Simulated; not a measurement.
# Cost against accuracy in the optics of SnSe2, part 2 of 2

Aim: to see which settings the spectrum of SnSe2 depends on, and what each costs.

DFT, PBE, plane-wave PAW, default files, scalar-relativistic, independent-particle optical response without local fields.

So far. Step 6 (Scissors of 1.6 eV): ε∞ goes from 11.5 to 8.39, the least direct gap goes from 1.10 to 2.70 eV, the onset goes from 1.27 to 2.83 eV and the main peak goes from 3.87 to 5.47 eV, at about the same cost.

### Step 7. Scissors of 2 eV

input.yaml reads:

```yaml
crystal:
  lattice:
    - [3.811, 0.0, 0.0]
    - [-1.9055, 3.3004228138, 0.0]
    - [0.0, 0.0, 6.136]
  atoms:
    - { symbol: Sn, position: [0.0, 0.0, 0.0] }
    - { symbol: Se, position: [0.6666666667, 0.3333333333, 0.751] }
    - { symbol: Se, position: [0.3333333333, 0.6666666667, 0.249] }
kpoints:
  mp_grid: { grid: [7, 7, 4] }
scf:
  occupations: { method: fixed }
hamiltonian:
  xc: pbe
  pseudopotentials: { kind: paw }
output:
  optics:
    e_range: [0, 14]
    de: 0.05
    sigma: 0.1
    scissors: 2.0
    nscf_kmesh: { grid: [9, 9, 4] }
    bands: { spectra_wanted_up_to: 14 }
```

The run is started by

```sh
dft run input.yaml --threads 4 --pin off --max-ram 8192MiB --backend cpu --events-out ev --progress --plain --runs-dir out
```

Numbers of over 12 decimals in the logs are rounded to 6 here.

The program printed:

```text
[...]
Crystal: 3 atoms, lattice volume = 77.178 Å³
Basis set: ecut = 420 eV, 1485 PW (Γ)
Bands: 28, of which v1, the nominal top of the filled ones, is band 23 counted from 1 (22 counted from 0)
[...]
k-points: 28 of 196
[...]
SCF 1 converged in 9 iterations: F = -16963.270390 eV  dr2 = 1.03e-12
[...]
SCF converged after 9 iterations
Free energy (F): -16963.270390 eV
[...]
Fermi energy:    8.106149 eV
[...]
(head of the table of spectra)
# eps_inf(xx yy zz) = 8.102577 8.102577 7.539904
# eps_inf_bands = all
# eps_inf_summed_bands(xx yy zz) = 8.009994 8.009994 7.445468
# eps_inf_completed(xx yy zz) = 8.102577 8.102577 7.539904
# k_sum = mesh_cells
# eps2_relative_error = 0.0009
# eps_inf_relative_error = 0.0039
# f_sum_n_eff(xx yy zz) = 18.118142 18.118142 18.036606 of n_electrons = 46.000000
# f_sum_n_eff_momentum_only(xx yy zz) = 16.099751 16.099751 15.946289
# n_bands = 44
# n_bands_set_by = photon_energy
# valid_up_to_ev = 20.793702
# evaluated_top_ev = 71.300000
# all_electron_strengths = true
# band_completion = completed
# lanczos_steps = 6
# wanted_up_to_ev = 14.000000
# change_inside_cells = 0.0001 (estimated)
```

Run time: 99 s. Hardware: 4 threads of AMD EPYC (Zen 3), shared host; peak memory 1 GiB; 6.4 min of CPU time.

Read-outs, printed or worked out from the files:

```
electronic dielectric constant ε∞, mean over x, y and z (by symmetry where fewer were run)                                                          : 7.915
absorption onset, first axis (α over 10⁴ cm⁻¹, or the direct gap if that lies higher)                                                               : 3.219 eV
main peak of Im epsilon, first axis                                                                                                                 : 5.867 eV
photocurrent from vertical transitions in a film 500 nm thick on a perfect mirror (two passes), AM1.5G, no front reflection, all carriers collected : 1.058 mA/cm²
least direct gap on the mesh                                                                                                                        : 3.104 eV
bands summed                                                                                                                                        : 44
spectra valid up to                                                                                                                                 : 20.79 eV
electrons in the f-sum                                                                                                                              : 18.12
```

The Im ε, E ∥ x or y has structure finer than the step of the table below, so its rows give means over 0.5 eV, whole bins alone (the curve runs from 0 to 14 eV). Peaks (eV: height): base run 3.85: 19.1, 5.00: 17.4, 8.45: 5.70; scissors of 2 eV 5.85: 19.1, 7.00: 17.4, 10.45: 5.70.

The runs together, line E ∥ x or y. The Im ε, E ∥ x or y by photon energy; means over each step:

```
photon energy (eV)  base run  scissors of 2 eV
               0.5         0                 0
               1.0    0.0342                 0
               1.5      2.27                 0
               2.0      5.24                 0
               2.5      6.88                 0
               3.0      7.09            0.0342
               3.5      16.4              2.27
               4.0      17.6              5.24
               4.5      15.5              6.88
               5.0      16.1              7.09
               5.5      11.0              16.4
               6.0      8.60              17.6
               6.5      5.58              15.5
               7.0      4.14              16.1
               7.5      2.69              11.0
               8.0      3.46              8.60
               8.5      5.04              5.58
               9.0      3.48              4.14
               9.5      2.73              2.69
              10.0      2.10              3.46
              10.5      1.75              5.04
              11.0      1.55              3.48
              11.5      1.28              2.73
              12.0      1.04              2.10
              12.5     0.973              1.75
              13.0     0.932              1.55
              13.5     0.906              1.28
```

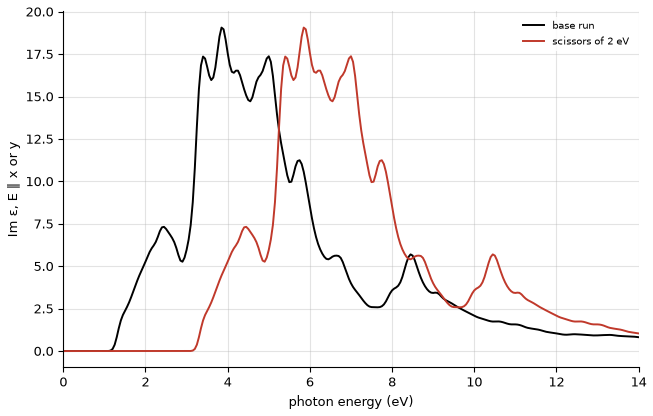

Im ε, E ∥ x or y against photon energy.

ε∞ goes from 11.5 to 7.92, the least direct gap goes from 1.10 to 3.10 eV, the onset goes from 1.27 to 3.22 eV and the main peak goes from 3.87 to 5.87 eV, at about the same cost.

### Step 8. Cost and result

Times are for 4 threads of AMD EPYC (Zen 3), shared host. The runs compared:

```
no.                 run  least direct gap on the mesh (eV)  absorption onset, first axis (α over 10⁴ cm⁻¹, or the direct gap if that lies higher) (eV)  electronic dielectric constant ε∞, mean over x, y and z (by symmetry where fewer were run)  main peak of Im epsilon, first axis (eV)     time  memory (GiB)
  1            spectrum                              1.104                                                                                       1.275                                                                                       11.51                                     3.867  1.7 min           1.0
  2  scissors of 0.4 eV                              1.504                                                                                       1.658                                                                                       10.46                                     4.267  1.7 min           1.0
  3  scissors of 0.8 eV                              1.904                                                                                       2.047                                                                                       9.630                                     4.667     99 s           1.0
  4  scissors of 1.2 eV                              2.304                                                                                       2.434                                                                                       8.957                                     5.067  1.7 min           1.0
  5  scissors of 1.6 eV                              2.704                                                                                       2.826                                                                                       8.394                                     5.467    100 s           1.0
  6    scissors of 2 eV                              3.104                                                                                       3.219                                                                                       7.915                                     5.867     99 s           1.0
```

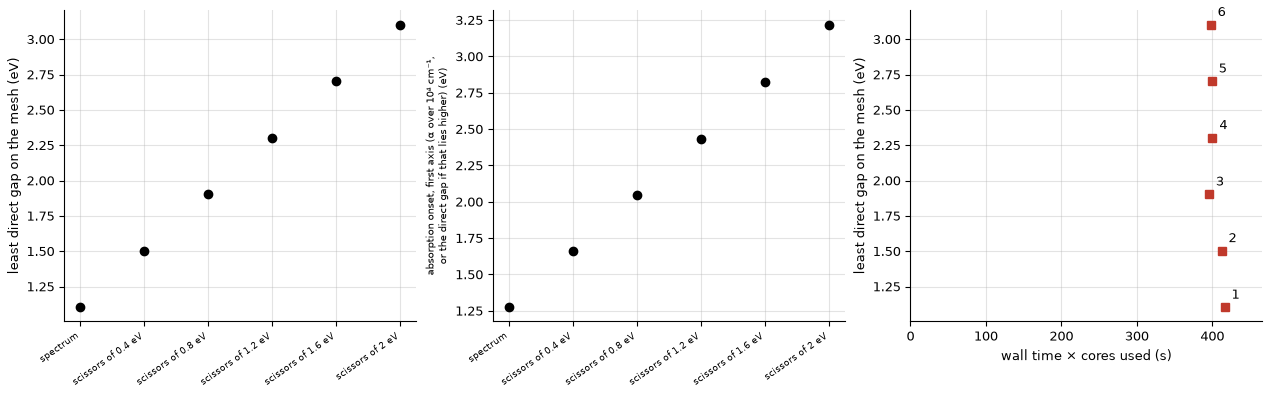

The series as plots; the last panel sets the first result against cost, with the runs numbered as in the table.

### Step 9. What came out

| Property | Result |
| --- | --- |
| electronic dielectric constant ε∞, mean over x, y and z (by symmetry where fewer were run) (independent particles) | 11.5 |
| absorption onset, first axis (α over 10⁴ cm⁻¹, or the direct gap if that lies higher) | 1.27 eV |
| main peak of Im epsilon, first axis | 3.87 eV |
| photocurrent from vertical transitions in a film 500 nm thick on a perfect mirror (two passes), AM1.5G, no front reflection, all carriers collected | 37.6 mA/cm² |

ε∞ moves most in “scissors of 2 eV” (-31 %), “scissors of 1.6 eV” (-27 %) and “scissors of 1.2 eV” (-22 %). The absorption coefficient passes 10⁴ cm⁻¹ at 1.27 eV, in the infrared, so it absorbs across the visible. Across the runs of step 8 the least direct gap on the mesh runs from 1.10 eV (spectrum) to 3.10 eV (scissors of 2 eV). Excitons and phonon-assisted transitions are missing, and so are local fields; PBE gaps are as a rule too small, which pulls the onset down and ε∞ up. In the base run ε includes the program's bounded estimate of what the bands above those summed add. Spin-orbit coupling is left out although heavy atoms are present.

[Logs are printed without paths, hosts, clocks, repeated set-up lines and the standing remarks that a program may print on its own settings, such as how far it seeks lower states.]

[Hosts, paths, dates, database ids (printed as entryN), source tags and the programs' standing remarks are cut or masked in the printed files.]
